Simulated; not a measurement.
**Atomic calculation, with input and output: Li²⁺**

- system: the lithium ion Li²⁺ in the configuration 1s1.
- method: Dirac Kohn-Sham, PBE, spin-unpolarised, spherical densities, point nucleus (the in-house radial solver)

Input file:
```
Z 3
configuration 1s1
relativity Dirac
functional pbe,pbe
spin unpolarised
j_filling energy
nucleus point
c 137.035999084
```

Energies in input and log are in hartree, lengths in bohr.

Hardware: 1 CPU thread, shared host.

Log:
```
1s1/2   1   1.0000          -3.63529113
Etot -4.344572095620428
Ekin 4.330079153010834
Encl -8.827530265217163
Eh 0.9134378023514999
Exc -0.7605587857655992
err 1.3131958971703475e-10
it 13
```

Slater integrals of the outer shells (hartree):

```tsv
integral	value
F0(1s1/2,1s1/2)	1.8269
```

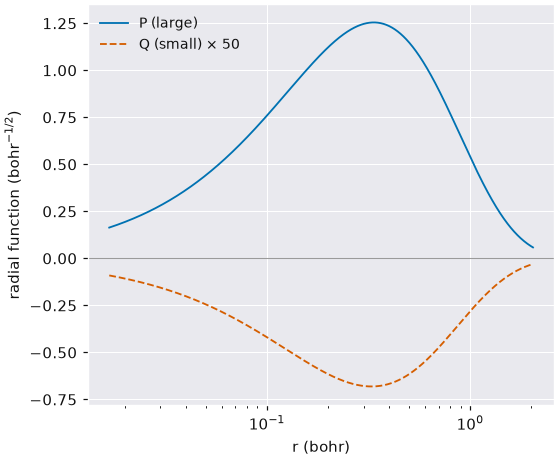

**Figure 1.** The large and small radial components of one occupied spinor. It is 1s1/2. The spinor has κ = −1: the large component has l = 0 and 0 radial nodes, the small one has l = 1. The small component carries 0.012 % of the norm; ⟨r⟩ = 0.515 bohr and the eigenvalue is −98.9 eV. The nodes of P give n − l − 1 and its extent picks the shell; Q has as many nodes as P for κ < 0 and one more for κ > 0.

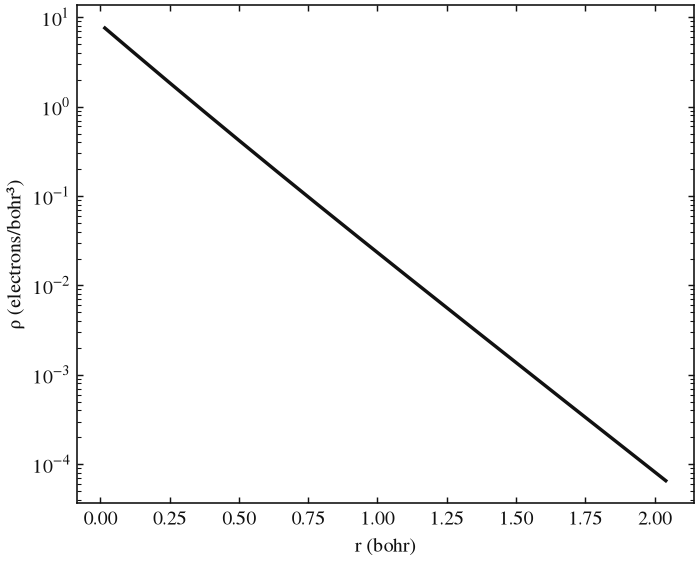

**Figure 2.** The electron density ρ(r) on a logarithmic scale. The density falls from 7.6 electrons/bohr³ at the inner end (r = 0.017 bohr) to 0.001 at r = 1.56 bohr, a common measure of the size of an atom or ion. The highest occupied orbital, 1s (⟨r⟩ = 0.515 bohr, −98.9 eV), is also the most diffuse and sets the fall-off far out: over the last part drawn ln ρ falls by 5.6 per bohr, against 2√(−2ε) = 5.4 for the pure exponential.

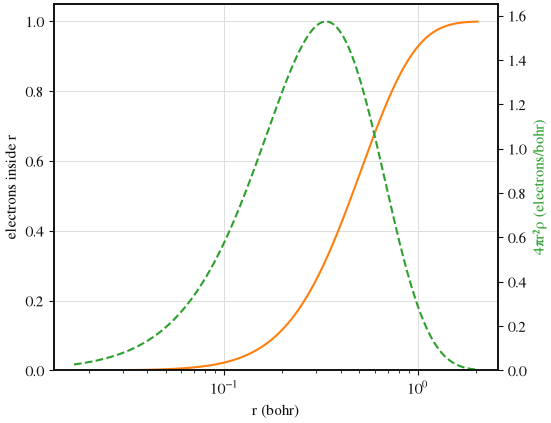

**Figure 3.** The number of electrons inside radius r (solid) and the radial density 4πr²ρ (dashed). The count levels off at 1 electrons. Half of them lie within 0.456 bohr, 90 % within 0.921 bohr and 99 % within 1.47 bohr. The radial density has a single maximum, so no shell boundary shows.

Key numbers:

```tsv
quantity	value
outcome	converged
total energy	−4.344572 hartree
kinetic energy	4.330079 hartree
electron–nucleus energy	−8.827530 hartree
Hartree energy	0.913438 hartree
exchange–correlation energy	−0.760559 hartree
radius at density 0.001 e/bohr³	1.56 bohr
SCF iterations	13
```

The run behind this needed 0.03 s (wall time) on one thread (processor not recorded).
